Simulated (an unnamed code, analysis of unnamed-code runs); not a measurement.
**Charge state 0 of B_Al in AlN (P6_3mc)**

Wanted: the geometry of B_Al at charge 0 in AlN (P6_3mc), and the states that it brings. We take a cell of 72 host atoms with 1 Al taken out and 1 B put in.

Calculated with the unnamed code; plane-wave PAW DFT, PBE; relaxation and single points of a defect supercell.

### Step 1. Set-up

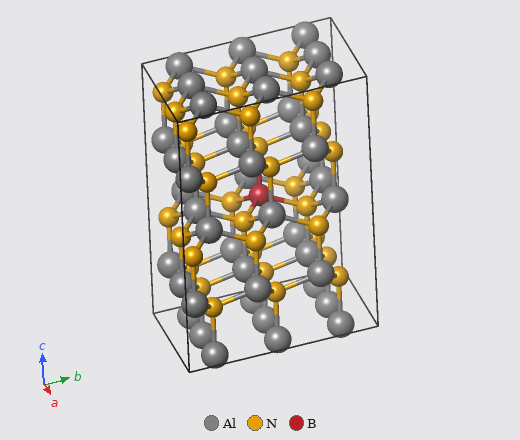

The cell as given, from a free direction (aluminium grey, nitrogen orange, boron red). Some periodic images of atoms are drawn too.

The cell holds 72 atoms: 35 Al, 36 N and 1 B. Its edges and angles: a = 9.389 Å, b = 9.389 Å, c = 10.035 Å, α = 90.0°, β = 90.0°, γ = 120.0°. It derives from AlN (space group P6_3mc). Nearest the centre at fractional (0.444, 0.556, 0.500): B34 at 0.00 Å, N11 at 1.90 Å, N43 at 1.90 Å, N35 at 1.90 Å, N40 at 1.91 Å, Al9 at 3.09 Å, Al13 at 3.09 Å, Al41 at 3.09 Å.

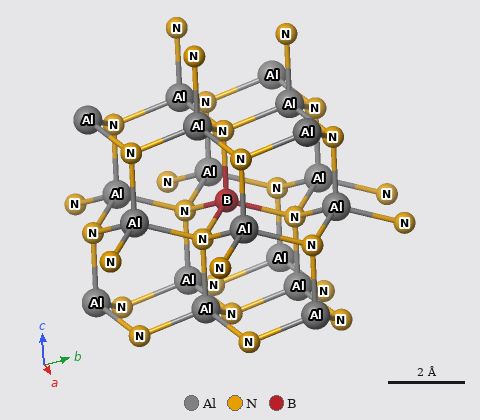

The atoms within 5 Å of the centre.

Coordinates:

```xyz
72
Lattice="9.3893 0.0000 0.0000 -4.6946 8.1313 0.0000 0.0000 0.0000 10.0348" Properties=species:S:1:pos:R:3 pbc="T T T"
Al    1.5649    0.9035    2.5049
Al    0.0000    1.8070    5.0136
N     1.5649    0.9035    4.4192
N     0.0000    1.8070    1.9104
Al    1.5649    0.9035    7.5223
Al    0.0000    1.8070   10.0310
N     1.5649    0.9035    9.4366
N     0.0000    1.8070    6.9279
Al    0.0000    3.6139    2.5049
Al   -1.5649    4.5174    5.0136
N     0.0000    3.6139    4.4192
N    -1.5649    4.5174    1.9104
Al    0.0000    3.6139    7.5223
Al   -1.5649    4.5174   10.0310
N     0.0000    3.6139    9.4366
N    -1.5649    4.5174    6.9279
Al   -1.5649    6.3244    2.5049
Al   -3.1298    7.2279    5.0136
N    -1.5649    6.3244    4.4192
N    -3.1298    7.2279    1.9104
Al   -1.5649    6.3244    7.5223
Al   -3.1298    7.2279   10.0310
N    -1.5649    6.3244    9.4366
N    -3.1298    7.2279    6.9279
Al    4.6946    0.9035    2.5049
Al    3.1298    1.8070    5.0136
N     4.6946    0.9035    4.4192
N     3.1298    1.8070    1.9104
Al    4.6946    0.9035    7.5223
Al    3.1298    1.8070   10.0310
N     4.6946    0.9035    9.4366
N     3.1298    1.8070    6.9279
Al    3.1298    3.6139    2.5049
B     1.5649    4.5174    5.0136
N     3.1298    3.6139    4.4192
N     1.5649    4.5174    1.9104
Al    3.1298    3.6139    7.5223
Al    1.5649    4.5174   10.0310
N     3.1298    3.6139    9.4366
N     1.5649    4.5174    6.9279
Al    1.5649    6.3244    2.5049
Al    0.0000    7.2279    5.0136
N     1.5649    6.3244    4.4192
N     0.0000    7.2279    1.9104
Al    1.5649    6.3244    7.5223
Al    0.0000    7.2279   10.0310
N     1.5649    6.3244    9.4366
N     0.0000    7.2279    6.9279
Al    7.8244    0.9035    2.5049
Al    6.2595    1.8070    5.0136
N     7.8244    0.9035    4.4192
N     6.2595    1.8070    1.9104
Al    7.8244    0.9035    7.5223
Al    6.2595    1.8070   10.0310
N     7.8244    0.9035    9.4366
N     6.2595    1.8070    6.9279
Al    6.2595    3.6139    2.5049
Al    4.6946    4.5174    5.0136
N     6.2595    3.6139    4.4192
N     4.6946    4.5174    1.9104
Al    6.2595    3.6139    7.5223
Al    4.6946    4.5174   10.0310
N     6.2595    3.6139    9.4366
N     4.6946    4.5174    6.9279
Al    4.6946    6.3244    2.5049
Al    3.1298    7.2279    5.0136
N     4.6946    6.3244    4.4192
N     3.1298    7.2279    1.9104
Al    4.6946    6.3244    7.5223
Al    3.1298    7.2279   10.0310
N     4.6946    6.3244    9.4366
N     3.1298    7.2279    6.9279
```

Known beforehand: the electronic dielectric constant, (4.49, 4.49, 4.72), and the static one, (8.15, 8.15, 9.65), computed on the host (DFPT, PBEsol, on the r2SCAN cell), and a cell off the functional's own equilibrium shifts the ionic part.

The cell's shortest repeat is 9.4 Å.

### Step 2. Geometry, PBE

Each atom starts 0.05 Å or so off its site in a random direction: a symmetric start keeps its symmetry, and would miss off-centre moves and Jahn–Teller distortions. Forces are taken at the zone centre alone.

q0.relax_smeared/input.yaml reads:

```yaml
crystal:
  lattice:
    - [9.38927087, 9.0e-08, 0.0]
    - [-4.69463551, 8.13134706, 0.0]
    - [0.0, 0.0, 10.03480661]
  atoms:
    - { symbol: Al, position: [0.22222222, 0.11111111, 0.24961769] }
    - { symbol: Al, position: [0.11111111, 0.22222222, 0.49961769] }
    - { symbol: "N", position: [0.22222222, 0.11111111, 0.44038231] }
    - { symbol: "N", position: [0.11111111, 0.22222222, 0.19038231] }
    - { symbol: Al, position: [0.22222222, 0.11111111, 0.74961769] }
    - { symbol: Al, position: [0.11111111, 0.22222222, 0.99961769] }
    - { symbol: "N", position: [0.22222222, 0.11111111, 0.94038231] }
    - { symbol: "N", position: [0.11111111, 0.22222222, 0.69038231] }
    - { symbol: Al, position: [0.22222222, 0.44444444, 0.24961769] }
    - { symbol: Al, position: [0.11111111, 0.55555556, 0.49961769] }
    - { symbol: "N", position: [0.22222222, 0.44444444, 0.44038231] }
    - { symbol: "N", position: [0.11111111, 0.55555556, 0.19038231] }
    - { symbol: Al, position: [0.22222222, 0.44444444, 0.74961769] }
    - { symbol: Al, position: [0.11111111, 0.55555556, 0.99961769] }
    - { symbol: "N", position: [0.22222222, 0.44444444, 0.94038231] }
    - { symbol: "N", position: [0.11111111, 0.55555556, 0.69038231] }
    - { symbol: Al, position: [0.22222222, 0.77777778, 0.24961769] }
    - { symbol: Al, position: [0.11111111, 0.88888889, 0.49961769] }
    - { symbol: "N", position: [0.22222222, 0.77777778, 0.44038231] }
    - { symbol: "N", position: [0.11111111, 0.88888889, 0.19038231] }
    - { symbol: Al, position: [0.22222222, 0.77777778, 0.74961769] }
    - { symbol: Al, position: [0.11111111, 0.88888889, 0.99961769] }
    - { symbol: "N", position: [0.22222222, 0.77777778, 0.94038231] }
    - { symbol: "N", position: [0.11111111, 0.88888889, 0.69038231] }
    - { symbol: Al, position: [0.55555556, 0.11111111, 0.24961769] }
    - { symbol: Al, position: [0.44444444, 0.22222222, 0.49961769] }
    - { symbol: "N", position: [0.55555556, 0.11111111, 0.44038231] }
    - { symbol: "N", position: [0.44444444, 0.22222222, 0.19038231] }
    - { symbol: Al, position: [0.55555556, 0.11111111, 0.74961769] }
    - { symbol: Al, position: [0.44444444, 0.22222222, 0.99961769] }
    - { symbol: "N", position: [0.55555556, 0.11111111, 0.94038231] }
    - { symbol: "N", position: [0.44444444, 0.22222222, 0.69038231] }
    - { symbol: Al, position: [0.55555556, 0.44444444, 0.24961769] }
    - { symbol: B, position: [0.44444444, 0.55555556, 0.49961769] }
    - { symbol: "N", position: [0.55555556, 0.44444444, 0.44038231] }
    - { symbol: "N", position: [0.44444444, 0.55555556, 0.19038231] }
    - { symbol: Al, position: [0.55555556, 0.44444444, 0.74961769] }
    - { symbol: Al, position: [0.44444444, 0.55555556, 0.99961769] }
    - { symbol: "N", position: [0.55555556, 0.44444444, 0.94038231] }
    - { symbol: "N", position: [0.44444444, 0.55555556, 0.69038231] }
    - { symbol: Al, position: [0.55555556, 0.77777778, 0.24961769] }
    - { symbol: Al, position: [0.44444444, 0.88888889, 0.49961769] }
    - { symbol: "N", position: [0.55555556, 0.77777778, 0.44038231] }
    - { symbol: "N", position: [0.44444444, 0.88888889, 0.19038231] }
    - { symbol: Al, position: [0.55555556, 0.77777778, 0.74961769] }
    - { symbol: Al, position: [0.44444444, 0.88888889, 0.99961769] }
    - { symbol: "N", position: [0.55555556, 0.77777778, 0.94038231] }
    - { symbol: "N", position: [0.44444444, 0.88888889, 0.69038231] }
    - { symbol: Al, position: [0.88888889, 0.11111111, 0.24961769] }
    - { symbol: Al, position: [0.77777778, 0.22222222, 0.49961769] }
    - { symbol: "N", position: [0.88888889, 0.11111111, 0.44038231] }
    - { symbol: "N", position: [0.77777778, 0.22222222, 0.19038231] }
    - { symbol: Al, position: [0.88888889, 0.11111111, 0.74961769] }
    - { symbol: Al, position: [0.77777778, 0.22222222, 0.99961769] }
    - { symbol: "N", position: [0.88888889, 0.11111111, 0.94038231] }
    - { symbol: "N", position: [0.77777778, 0.22222222, 0.69038231] }
    - { symbol: Al, position: [0.88888889, 0.44444444, 0.24961769] }
    - { symbol: Al, position: [0.77777778, 0.55555556, 0.49961769] }
    - { symbol: "N", position: [0.88888889, 0.44444444, 0.44038231] }
    - { symbol: "N", position: [0.77777778, 0.55555556, 0.19038231] }
    - { symbol: Al, position: [0.88888889, 0.44444444, 0.74961769] }
    - { symbol: Al, position: [0.77777778, 0.55555556, 0.99961769] }
    - { symbol: "N", position: [0.88888889, 0.44444444, 0.94038231] }
    - { symbol: "N", position: [0.77777778, 0.55555556, 0.69038231] }
    - { symbol: Al, position: [0.88888889, 0.77777778, 0.24961769] }
    - { symbol: Al, position: [0.77777778, 0.88888889, 0.49961769] }
    - { symbol: "N", position: [0.88888889, 0.77777778, 0.44038231] }
    - { symbol: "N", position: [0.77777778, 0.88888889, 0.19038231] }
    - { symbol: Al, position: [0.88888889, 0.77777778, 0.74961769] }
    - { symbol: Al, position: [0.77777778, 0.88888889, 0.99961769] }
    - { symbol: "N", position: [0.88888889, 0.77777778, 0.94038231] }
    - { symbol: "N", position: [0.77777778, 0.88888889, 0.69038231] }
  host:
    repeats: [3, 3, 2]
    atoms:
      - { symbol: Al, position: [0.66666667, 0.33333333, 0.49923537] }
      - { symbol: Al, position: [0.33333333, 0.66666667, 0.99923537] }
      - { symbol: "N", position: [0.66666667, 0.33333333, 0.88076463] }
      - { symbol: "N", position: [0.33333333, 0.66666667, 0.38076463] }
basis:
  ecutwfc: 420
  xc_grid: 2
hamiltonian:
  xc: pbe
  pseudopotentials: { kind: paw, paw: { folder: soft_1 } }
kpoints:
  mp_grid: { grid: [1, 1, 1] }
scf:
  occupations: { method: fermi_dirac, width: 0.01 }
  max_iter: 80
output:
  forces: true
  charged_corrections:
    epsilon: [4.49, 4.49, 4.72]
    static_epsilon: [8.15, 8.15, 9.65]
    defect_position: [0.444444, 0.555556, 0.499618]
relax:
  f_tol: 0.01
  max_steps: 80
  random_displacement: { amplitude: 0.05, seed: 2510 }
checkpoint:
  write: "../q0.relax_smeared.run"
  compress: false
  write_wavefunctions: true
  write_every: 100000
```

On the command line:

```console
dft run input.yaml --threads 4 --pin off --max-ram 7536MiB --backend cpu --events-out ev --progress --plain --runs-dir out
```

Numbers of over 12 decimals in the logs are rounded to 6 here.

The program printed:

```text
[... repeated set-up lines and file paths are left out, and long positions are rounded to six places ...]
Engine: dft, aarch64-unknown-linux-gnu
Pseudopotentials: kind: paw
Pseudopotential: Al, paw, valence charge 3, recommended cutoff 420 eV (normal), soft_1/Al.paw
Pseudopotential: N, paw, valence charge 5, recommended cutoff 420 eV (normal), soft_1/N.paw
Pseudopotential: B, paw, valence charge 3, recommended cutoff 420 eV (normal), soft_1/B.paw
Functional definition: PBE
  parameter kappa = 0.804
  parameter beta = 0.066725
  exchange = pbe_x(kappa = kappa, mu = beta*pi^2/3)
  correlation = pbe_c(beta = beta)
Crystal: 72 atoms, lattice volume = 766.132 Å³
Basis set: ecut = 420 eV, 14913 PW (Γ), exchange–correlation on 128×128×144 points (8 copies of the dense FFT grid, shifted against one another)
Bands: 216, of which v1, the nominal top of the filled ones, is band 144 counted from 1 (143 counted from 0)
Symmetry: 1 space group operations
k-points: 1
Non-local potential: Al, projectors of the file, l = 0: 2, l = 1: 2, l = 2: 1
Non-local potential: N, projectors of the file, l = 0: 2, l = 1: 2, l = 2: 1
Non-local potential: B, projectors of the file, l = 0: 2, l = 1: 2, l = 2: 1
PAW form: soft (Blöchl's): semilocal exchange-correlation on the pseudo side does not see the compensation charge
PAW one-centre angular grid: Al, 110 points (default); XC on 64 Gauss nodes
PAW one-centre angular grid: N, 110 points (default); XC on 64 Gauss nodes
PAW one-centre angular grid: B, 110 points (default); XC on 64 Gauss nodes
Initial density: superposition of atomic densities (chi_scale 0.1, normalization cell, long waves kept (reshape's long-wave potential 0.08 eV rms))
Initial wavefunctions: pseudopotential atomic-orbital guess
Functional: x = pbe(κ = 0.804, μ = 0.219515), c = pbe(β = 0.066725)
SCF iter   1: F=—  HF=-32935.344208 eV  |F-HF|=—  |Δ(HF+E_count)|=         —  Δρ=1.37e-1  dr2=1.78e2  ethr=3.10e-3  ⟨swp⟩=6.0  Hψ=859  notcnv=0  defer=40
preconditioner: auto → Resta (q_TF=auto, 2.318 Å⁻¹)  ε∞=3.7  [insulator: Δε(μ)=4.727 eV  Ē_g=13.983 eV  σ=0.010 eV  W_gap=1.00  n_scr=156 (ndim 8)  ℏωp=22.8 eV  f_vac=0.000  D(μ)=0.00/eV (n_scr^D=0)  ε∞_Penn≈3.7]
SCF iter   2: F=—  HF=-32884.755550 eV  |F-HF|=—  |Δ(HF+E_count)|=    5.06e1  Δρ=4.67e-2  dr2=9.52e0  ethr=3.10e-3  ⟨swp⟩=3.0  Hψ=460  notcnv=0  defer=68
SCF iter   3: F=—  HF=-32883.319960 eV  |F-HF|=—  |Δ(HF+E_count)|=    1.44e0  Δρ=2.47e-2  dr2=2.77e0  ethr=3.10e-3  ⟨swp⟩=1.0  Hψ=249  notcnv=0  defer=68
SCF iter   4: F=—  HF=-32883.160551 eV  |F-HF|=—  |Δ(HF+E_count)|=   1.59e-1  Δρ=1.83e-3  dr2=2.01e-2  ethr=9.60e-4  ⟨swp⟩=2.0  Hψ=152  notcnv=0  defer=68
SCF iter   5: F=—  HF=-32883.181242 eV  |F-HF|=—  |Δ(HF+E_count)|=   2.07e-2  Δρ=3.66e-4  dr2=9.97e-4  ethr=6.96e-6  ⟨swp⟩=2.0  Hψ=296  notcnv=0  defer=68
SCF iter   6: F=—  HF=-32883.181767 eV  |F-HF|=—  |Δ(HF+E_count)|=   5.25e-4  Δρ=1.06e-4  dr2=7.51e-5  ethr=3.46e-7  ⟨swp⟩=2.0  Hψ=328  notcnv=0  defer=68
SCF iter   7: F=—  HF=-32883.181779 eV  |F-HF|=—  |Δ(HF+E_count)|=   1.24e-5  Δρ=2.33e-5  dr2=3.42e-6  ethr=2.61e-8  ⟨swp⟩=2.0  Hψ=284  notcnv=0  defer=68
SCF iter   8: F=-32883.181781 eV  HF=-32883.181781 eV  |F-HF|=1.31e-8  |Δ(HF+E_count)|=   1.47e-6  Δρ=3.56e-6  dr2=8.08e-8  ethr=8.68e-10  ⟨swp⟩=3.0  Hψ=508  notcnv=0
SCF 1 converged in 8 iterations: F = -32883.181781 eV  dr2 = 8.08e-8
  greatest PAW one-centre occupation: 0.788 electrons in one spin orbital (limit 2), on the N atom at site 70 (counted from 0), in its partial waves of l = 0
relax step   1: F+E_penalty+E_count = -32883.18178052 eV  Δ(F+E_penalty+E_count) = +0.000e0 eV  max|allowed force component| = 2.251e0 eV/Å  Δτ_max = 0.0000 Å  (8 SCF iters, dr2 threshold 2.50e-6 eV, accepted)
[... the SCF cycles and remarks between the steps are left out from here to the last step ...]
relax step   2: F+E_penalty+E_count = -32885.25753570 eV  Δ(F+E_penalty+E_count) = -2.076e0 eV  max|allowed force component| = 1.555e0 eV/Å  Δτ_max = 0.1310 Å  (6 SCF iters, dr2 threshold 1.00e-4 eV, accepted)
relax step   3: F+E_penalty+E_count = -32886.05806767 eV  Δ(F+E_penalty+E_count) = -8.005e-1 eV  max|allowed force component| = 3.295e-1 eV/Å  Δτ_max = 0.1280 Å  (5 SCF iters, dr2 threshold 1.00e-4 eV, accepted)
relax step   4: F+E_penalty+E_count = -32886.06806280 eV  Δ(F+E_penalty+E_count) = -9.995e-3 eV  max|allowed force component| = 3.358e-1 eV/Å  Δτ_max = 0.0283 Å  (5 SCF iters, dr2 threshold 6.78e-6 eV, accepted)
relax step   5: F+E_penalty+E_count = -32886.08083273 eV  Δ(F+E_penalty+E_count) = -1.277e-2 eV  max|allowed force component| = 9.031e-3 eV/Å  Δτ_max = 0.0162 Å  (5 SCF iters, dr2 threshold 7.05e-6 eV, accepted)
iter 1 solved again at ethr=3.67e-10 eV; its pass at ethr=3.10e-3 eV (dr2=1.06e-6 eV) is discarded
SCF iter   1: F=—  HF=-32886.081412 eV  |F-HF|=—  |Δ(HF+E_count)|=         —  Δρ=1.19e-5  dr2=1.09e-6  ethr=3.67e-10  ⟨swp⟩=1.0  Hψ=602  notcnv=0  defer=68
SCF iter   2: F=—  HF=-32886.080833 eV  |F-HF|=—  |Δ(HF+E_count)|=   5.79e-4  Δρ=6.22e-6  dr2=3.73e-7  ethr=3.67e-10  ⟨swp⟩=2.0  Hψ=292  notcnv=0  defer=68
SCF iter   3: F=—  HF=-32886.080833 eV  |F-HF|=—  |Δ(HF+E_count)|=   3.10e-8  Δρ=3.17e-6  dr2=1.03e-7  ethr=1.30e-10  ⟨swp⟩=2.0  Hψ=239  notcnv=0  defer=68
SCF iter   4: F=-32886.080833 eV  HF=-32886.080833 eV  |F-HF|=7.38e-9  |Δ(HF+E_count)|=   1.47e-8  Δρ=1.46e-6  dr2=1.28e-8  ethr=3.47e-11  ⟨swp⟩=3.0  Hψ=508  notcnv=0
SCF 6 converged in 4 iterations: F = -32886.080833 eV  dr2 = 1.28e-8
relax step   6: F+E_penalty+E_count = -32886.08083297 eV  Δ(F+E_penalty+E_count) = -2.347e-7 eV  max|allowed force component| = 9.065e-3 eV/Å  Δτ_max = 0.0000 Å  (4 SCF iters, accepted)
NSCF: frozen V_eff on 1 k-points
the band table was solved once a step of the walk had ended and its energy, with any forces and stress, was formed, with the checks that follow a solve (1120 applications of the Hamiltonian). They found nothing against the state; [...]
SCF converged after 4 iterations
Free energy (F): -32886.080833 eV
Harris-Foulkes:  -32886.080833 eV  (|F-HF|=7.38e-9)
Internal energy: -32886.080833 eV  (E = F + TS)
E sigma→0 (E₀):  -32886.080833 eV
Fermi energy:    8.910748 eV
--- Per-component energies (eV) ---
  E_band       = 493.879827
  E_kinetic    = 5629.483951
  E_local      = -7717.016222  (includes V_loc(G=0)·N_el)
  E_nonlocal   = 1588.843787
  E_hartree    = 2847.265260
  E_xc         = -3546.104536
  E_vxc        = -3841.926585  (∫ρ·V_xc dr)
  E_paw        = -21125.589729  (= ΣΔE_a)
  E_vpaw       = -860.064164  (= ΣTr[D̂ρ^β])
  E_aug_tail   = 0.031326  (compensation charges beyond the density's cutoff)
  E_ewald      = -10562.994669
  E_smearing   = -0.000000  (= −TS)
  E_closure    = 0.000000  (closes the sum)
  Σ components = -32886.080833   (vs F -32886.080833, Δ=0.00e0)
--- Forces (eV/Å), atoms counted from 1 ---
  atom   1  Al     0.00094907    -0.00011228    -0.00068173
  atom   2  Al    -0.00064487    -0.00001811     0.00024104
  [... 6 atoms left out ...]
  atom   9  Al    -0.00126125     0.00039659     0.00451071
  [... 1 atom left out ...]
  atom  11  N      0.00738760     0.00069595    -0.00620655
  [... 1 atom left out ...]
  atom  13  Al     0.00371498    -0.00184357    -0.00052329
  [... 19 atoms left out ...]
  atom  33  Al    -0.00048015     0.00046537     0.00906176
  atom  34  B     -0.00094949    -0.00312934    -0.00633384
  atom  35  N     -0.00709474     0.00313006    -0.00484824
  [... 4 atoms left out ...]
  atom  40  N      0.00017623     0.00210030     0.00866362
  atom  41  Al    -0.00079378     0.00294031     0.00676119
  [... 1 atom left out ...]
  atom  43  N      0.00086064    -0.00899127    -0.00810286
  [... 1 atom left out ...]
  atom  45  Al     0.00203607     0.00054306    -0.00077088
  [... 27 atoms left out ...]
  max |Σ_I F_I| component: 2.32e-4 eV/Å
--- Band table (eV) ---
  k-point 0: bands = ["-8.1786", "-7.4266", "-7.2631", "-7.0877", [... 208 left out ...] "17.0335", "17.3340", "17.4580", "17.4822"]
--- Relaxed structure (6 steps of the walk, 6 accepted, 0 SCFs on fresh bases) ---
  F+E_penalty+E_count = -32886.08083297 eV   max|allowed force component| = 9.065e-3 eV/Å
  atoms:
    - { symbol: Al, position: [0.222224, 0.111385, 0.248924] }
    - { symbol: Al, position: [0.116216, 0.225562, 0.499217] }
    [... 6 atoms left out ...]
    - { symbol: Al, position: [0.227763, 0.447232, 0.253111] }
    [... 1 atom left out ...]
    - { symbol: N, position: [0.246939, 0.456885, 0.447909] }
    [... 1 atom left out ...]
    - { symbol: Al, position: [0.224395, 0.445575, 0.742129] }
    [... 19 atoms left out ...]
    - { symbol: Al, position: [0.552546, 0.447221, 0.253066] }
    - { symbol: B, position: [0.444303, 0.555557, 0.502955] }
    - { symbol: N, position: [0.542963, 0.456846, 0.447883] }
    [... 4 atoms left out ...]
    - { symbol: N, position: [0.444260, 0.555483, 0.667947] }
    - { symbol: Al, position: [0.552515, 0.771965, 0.253090] }
    [... 1 atom left out ...]
    - { symbol: N, position: [0.542964, 0.752876, 0.447917] }
    [... 1 atom left out ...]
    - { symbol: Al, position: [0.554171, 0.775329, 0.742143] }
    [... 27 atoms left out ...]
```

Run time: 16 s. Hardware: 4 threads of Arm Neoverse V2, shared host; peak memory 0.85 GiB.

(Part 1 of 2 ends here.)

[Logs are printed without paths, hosts, clocks, repeated set-up lines and the standing remarks that a program may print on its own settings, such as how far it seeks lower states.]

[Hosts, paths, dates, database ids (printed as entryN), source tags and the programs' standing remarks are cut or masked in the printed files.]

[A defect's name tells the site on which it was built; relaxed atoms can leave that site.]

[For some hosts the program warned that the k-mesh of the response run may be too coarse for force constants and the static dielectric constant; such warnings are not shown here.]
